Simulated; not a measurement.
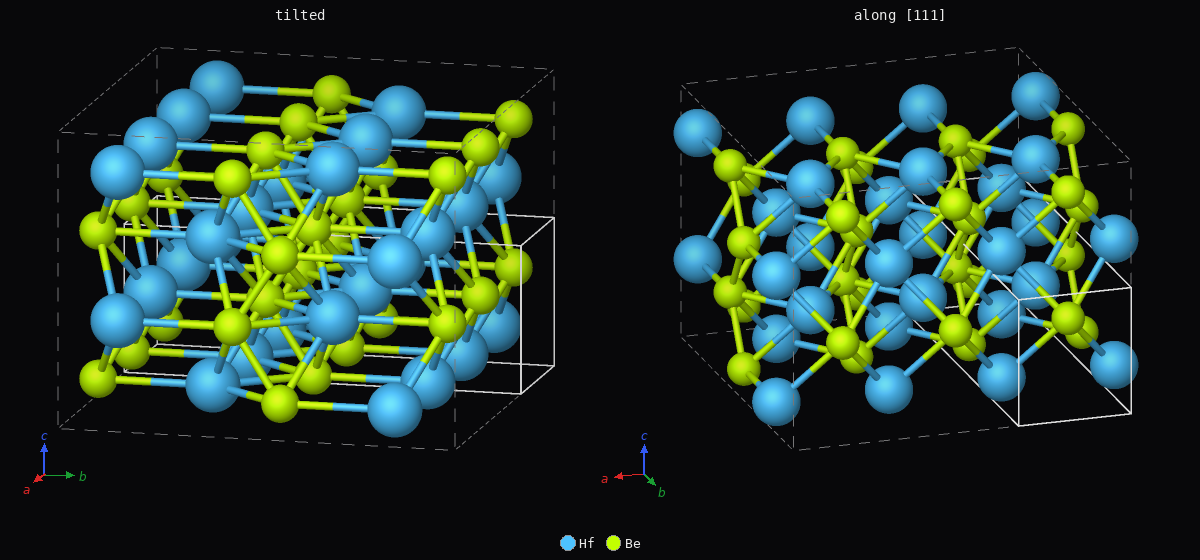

Ball-and-stick representation of a periodic structure, projected slightly off an axis and along [111]. One conventional unit cell is drawn solid; the view covers 3×1×2 cells.

Give a description of the structure.

- It has the composition HfBe.
- The atoms follow space group Cmcm (No. 63); the Bravais lattice is base-centred orthorhombic.
- The cell has 8 atoms, namely 4 Hf, 4 Be.
- The Hf atoms are each bonded to seven Be. Each Be atom has seven Hf and two Be around it. Not all metal-metal contacts are counted.
- The bonds build a three-dimensional framework.

The cell started as a structure listed in the Materials Project. Earlier steps of the study may have refined or changed the cell and positions. It was set up as input for a calculation with the program.

The r2SCAN single point behind this (4 atoms in its input) was stopped at its time limit after 33 s of wall time on 2 threads (processor not recorded). The program was a development build.
